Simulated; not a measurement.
# BaC₂: zone-centre modes as displacements

BaC₂, trigonal, space group R3̄m (No. 166); a = 5.083 Å and c = 7.362 Å. The arrows show how the atoms move in two of the vibrations at the zone centre; half a period later all arrows turn round. Modes computed with PBEsol by linear response (a plane-wave cutoff of 420 eV and 9 × 9 × 9 k-points), at the computed lattice constants.

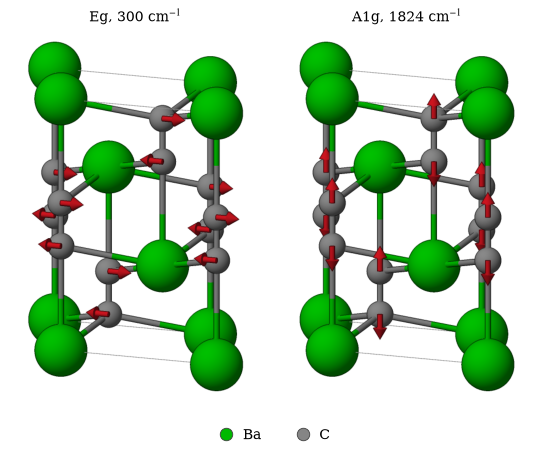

The Eg mode at 300 cm⁻¹ is twofold, so the motion can also point elsewhere; in it only C atoms move. It absorbs no infrared light. The A1g mode at 1824 cm⁻¹: the Ba atom stays at rest and the C atoms move. It absorbs no infrared light.

The run says nothing on whether this crystal structure is the stable one.

The run (DFPT phonons, PBEsol, BaC2, 3 atoms, k-mesh 9×9×9, cutoff 420 eV) took 66 s on 2 threads of Arm Neoverse V2, shared host.
